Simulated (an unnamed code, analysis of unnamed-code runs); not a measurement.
# Al2O3 (R-3c): V_O-V_O (F2 centre), q = 0, part 2 of 2

Aim: the structure, spin and electronic states of V_O-V_O (F2 centre) in Al2O3 (R-3c) with charge 0. The model is a cell of 80 host atoms with 2 O taken out.

unnamed code; plane-wave PAW DFT, LDA; relaxation and single points of a defect supercell.

So far: Set-up; Geometry, LDA.

### 3. Levels and charges at this geometry

Level of this step: plane-wave PAW DFT, LDA; single point of a neutral defect supercell on the structure relaxed with LDA (unnamed code).

This run also reports how far each state near the gap is spread.

File q0.point/input.yaml:

```yaml
crystal:
  checkpoint: "../q0.relax_smeared.run"
  host: checkpoint
basis:
  ecutwfc: 420
  xc_grid: 2
hamiltonian:
  xc: lda
kpoints:
  mp_grid: { grid: [1, 1, 1] }
scf:
  occupations: { method: fermi_dirac, width: 0.01 }
  max_iter: 60
output:
  forces: true
  eigenvalues: true
  charged_corrections:
    epsilon: [3.26, 3.26, 3.22]
    static_epsilon: [9.13, 9.13, 11.02]
    defect_position: [0.451464, 0.298536, 0.875]
  eigenstates: { localisation: true }
  populations: true
  band_densities: [{ bands: [v1, v1] }, { bands: [c1, c1] }]
  write_density: true
  write_potential: true
  volumetric_format: npy
checkpoint:
  write: "../q0.point.run"
  compress: false
  write_wavefunctions: false
  write_every: 100000
```

Started as:

```
> dft run input.yaml --threads 4 --pin off --max-ram 14131MiB --backend cpu --events-out ev --progress --plain --runs-dir out
```

Numbers of over 12 decimals in the logs are rounded to 6 here.

Log:

```text
[...]
Warning: the atoms were moved onto the symmetric positions of the space group found under crystal.symmetry.tolerance 1.0e-5 (fractional; [...]
crystal.checkpoint: the structure is that of <dir>, a `relax` run, at its step 6: its result, under lda at a charge of 0 e; 78 atoms read, 0 with a starting moment; no density is read with it (checkpoint.read); crystal.structure_sha256 for this input is
[...]
Crystal: 78 atoms, lattice volume = 665.870 Å³
Basis set: ecut = 420 eV, 12965 PW (Γ), exchange–correlation on 144×144×144 points (8 copies of the dense FFT grid, shifted against one another)
Bands: 264, of which v1, the nominal top of the filled ones, is band 186 counted from 1 (185 counted from 0)
Symmetry: 2 space group operations
[...]
k-points: 1
[...]
SCF iter   1: F=—  HF=-42079.645104 eV  |F-HF|=—  |Δ(HF+E_count)|=         —  Δρ=1.72e-2  dr2=1.70e0  ethr=1.77e-3  ⟨swp⟩=6.0  Hψ=1168  notcnv=0  defer=57
[...]
SCF iter   8: F=-42079.109820 eV  HF=-42079.109820 eV  |F-HF|=6.56e-9  |Δ(HF+E_count)|=   2.33e-7  Δρ=2.12e-6  dr2=2.61e-8  ethr=2.69e-11  ⟨swp⟩=20.0  Hψ=2476  notcnv=0
SCF 1 converged in 8 iterations: F = -42079.109820 eV  dr2 = 2.61e-8
[...]
SCF converged after 8 iterations
Free energy (F): -42079.109820 eV
[...]
Internal energy: -42079.109820 eV  (E = F + TS)
E sigma→0 (E₀):  -42079.109820 eV
Fermi energy:    11.916501 eV
[...]
--- Forces (eV/Å), atoms counted from 1 ---
  atom   1  Al    -0.00040022     0.00153787    -0.00048529
  atom   2  Al     0.00179467     0.00024664     0.00139411
  [... 7 atoms left out ...]
  atom  10  Al    -0.00068827     0.00069597    -0.00079961
  [... 1 atom left out ...]
  atom  12  Al    -0.00068827    -0.00069597     0.00079961
  [... 4 atoms left out ...]
  atom  17  O      0.00092388    -0.00005279    -0.00103245
  [... 20 atoms left out ...]
  atom  38  O     -0.00471618     0.00000000     0.00000000
  [... 4 atoms left out ...]
  atom  43  Al     0.00004351    -0.00094972    -0.00057557
  [... 7 atoms left out ...]
  atom  51  Al     0.00004351     0.00094972     0.00057557
  [... 4 atoms left out ...]
  atom  56  O      0.00092388     0.00005279     0.00103245
  [... 1 atom left out ...]
  atom  58  O     -0.00090332     0.00000000     0.00000000
  [... 13 atoms left out ...]
  atom  72  Al     0.00179467    -0.00024664    -0.00139411
  [... 6 atoms left out ...]
  max |Σ_I F_I| component: 1.39e-5 eV/Å
--- Band table (eV) ---
[...]
--- Löwdin populations: 78 sites ---
  site symbol       q [e]
     0     Al      1.7412
     1     Al      1.9539
  [... 7 atoms left out ...]
     9     Al      2.0324
  [... 1 atom left out ...]
    11     Al      2.0324
  [... 4 atoms left out ...]
    16      O      6.7755
  [... 20 atoms left out ...]
    37      O      6.7741
  [... 4 atoms left out ...]
    42     Al      1.9794
  [... 7 atoms left out ...]
    50     Al      1.9794
  [... 4 atoms left out ...]
    55      O      6.7755
  [... 1 atom left out ...]
    57      O      6.7707
  [... 13 atoms left out ...]
    71     Al      1.9539
  [... 6 atoms left out ...]
  spilling = 0.008348 (of n_electrons = 372.000000)
--- Band densities, each state counted as filled ---
  window                                       electrons  max residual (eV)  cut levels
  bands: [v1, v1]                               2.000000            5.7e-10           0
  bands: [c1, c1]                               2.000000             5.5e-5           0
```

It took 7.2 s on 4 threads of Arm Neoverse V1, shared host; peak memory 0.82 GiB.

Reading the cycles: dr2 is the Hartree energy of the density residual (eV), the measure of convergence; HF is the Harris–Foulkes estimate of the energy, which meets the free energy F at convergence.

From eigenstates.tsv, first k-point; energies on the run's zero. The participation number counts the atoms that a state is spread over, of 78; bands count from 0.

```tsv
spin	band	energy (eV)	occupation	participation	largest share on	share
both	180	7.196	2.00	34.2	O48	0.06
both	181	7.353	2.00	41.9	O29	0.04
both	182	7.363	2.00	44.5	O29	0.04
both	183	7.394	2.00	39.5	O63	0.06
both	184	8.893	2.00	12.5	Al10	0.15
both	185	10.387	2.00	12.9	Al2	0.12
both	186	13.446	0.00	17.1	Al2	0.12
both	187	14.439	0.00	61.4	Al2	0.05
both	188	14.542	0.00	13.8	Al10	0.15
both	189	14.561	0.00	14.4	Al43	0.14
both	190	15.469	0.00	18.0	Al43	0.13
```

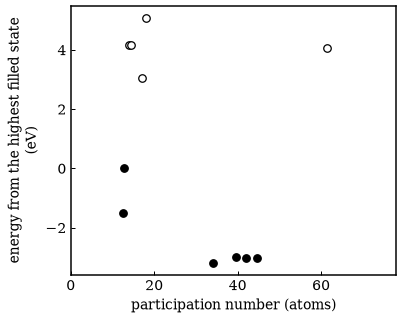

States next to the filling edge at the first k-point: energy against spread. Filled marks are occupied, open marks empty.

Under LDA at the zone centre alone, the highest filled state is spread over 13 of 78 atoms, and the lowest empty one, 3.06 eV above it, is spread over 17 of 78 atoms.

Valence electrons by atom (Löwdin), nearest atoms first, with the excess over far atoms of the same element, which can also hold differences between inequivalent host sites (the log counts sites from 0):

```tsv
atom	distance from the centre (Å)	electrons	excess
Al12	1.49	2.032	0.290
Al10	1.50	2.032	0.290
O38	2.16	6.774	-0.001
Al51	2.21	1.979	0.237
Al43	2.21	1.979	0.237
O17	2.32	6.775	0.000
O56	2.33	6.775	0.000
O58	2.53	6.771	-0.005
```

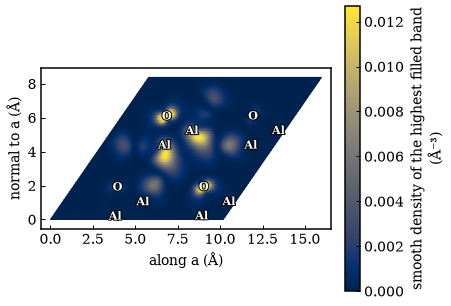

Smooth density of the highest filled band in the ab plane at fractional z = 0.875, through the centre, with atoms of Al and O within 0.45 Å of it.

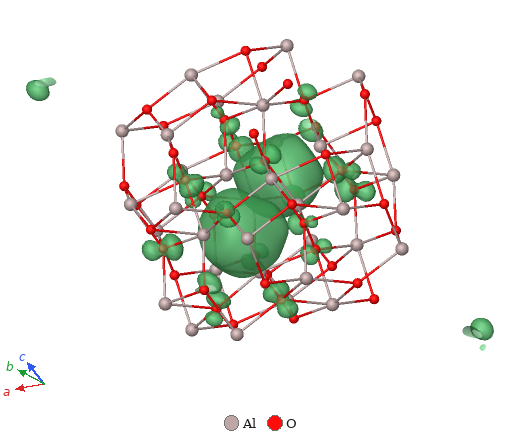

Surface of smooth density of the highest filled band = 0.02 Å⁻³, which holds about 70 % of the integral of its size. Atoms within 5.5 Å of the centre are drawn.

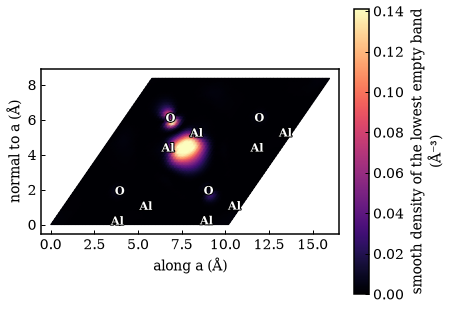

Smooth density of the lowest empty band in the ab plane at fractional z = 0.875, through the centre, with atoms of Al and O within 0.45 Å of it.

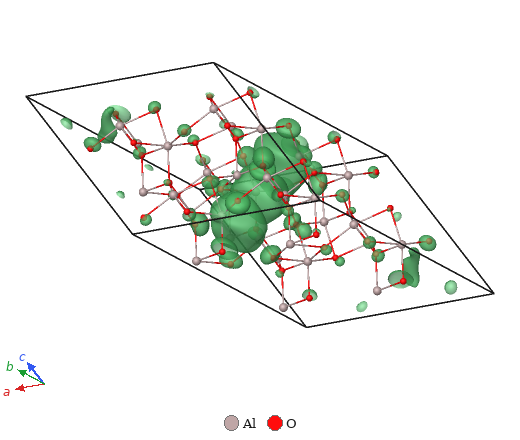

Surface of smooth density of the lowest empty band = 0.0075 Å⁻³, which holds about 70 % of the integral of its size.

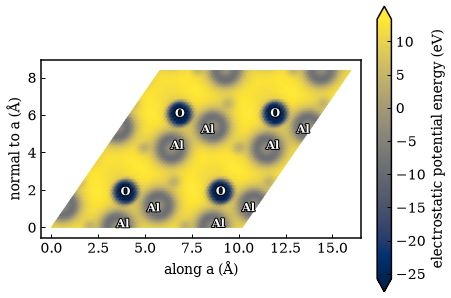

Electrostatic potential energy in the ab plane at fractional z = 0.875, through the centre, with atoms of Al and O within 0.45 Å of it. With pseudopotentials it is smooth inside the atoms' cores, unlike the true potential.

From the caveats of place-levels on the LDA run of this state at the zone centre alone, each cut to its opening words:

- charge 0: its only k-point is the zone centre, where a defect's energies can be off by tenths of an eV or more

### 4. What came out

| Item | Value |
| --- | --- |
| charge | 0 |
| total moment | none, the run has no spin polarisation |
| energy gained in the first finished relaxation of this state as set up | 1.87 eV, from the randomly displaced start |
| largest displacement from the ideal sites | 0.10 Å |
| atoms nearest to the centre | Al 1.49, Al 1.50, O 2.16, Al 2.21, Al 2.21, O 2.32, O 2.33 Å |
| highest filled state at the first k-point | spread over 13 of 78 atoms |
| lowest empty state at the first k-point | 3.06 eV above it, spread over 17 of 78 atoms |

At charge 0 the cell relaxes by 1.87 eV from its start (a figure that depends in part on that start) in its first finished relaxation; after the last one (LDA) atoms stand up to 0.10 Å from the ideal sites; at the first k-point the highest filled state is spread over 13 of 78 atoms and the lowest empty one lies 3.06 eV above it. place-levels (LDA) holds charge 0 at 0 μB (lowest) and 2 μB (2.65 eV over the lowest), and puts (+1/0) at 3.05 eV above the valence top, with a gap of 6.42 eV. The energy fell by 1.872 eV from the randomly displaced start; against the sites as typed, Al51 ends farthest off, by 0.10 Å, once the mean shift is taken out. Keep in mind: sampling at the zone centre alone can move energies of charged and open-shell states by tenths of an eV or more in cells of this size; LDA makes the gap too small and tends to spread out bound carriers.

[Logs are printed without paths, hosts, clocks, repeated set-up lines and the standing remarks that a program may print on its own settings, such as how far it seeks lower states.]

[Hosts, paths, dates, database ids (printed as entryN), source tags and the programs' standing remarks are cut or masked in the printed files.]

[A defect's name tells the site on which it was built; relaxed atoms can leave that site.]

[For some hosts the program warned that the k-mesh of the response run may be too coarse for force constants and the static dielectric constant; such warnings are not shown here.]
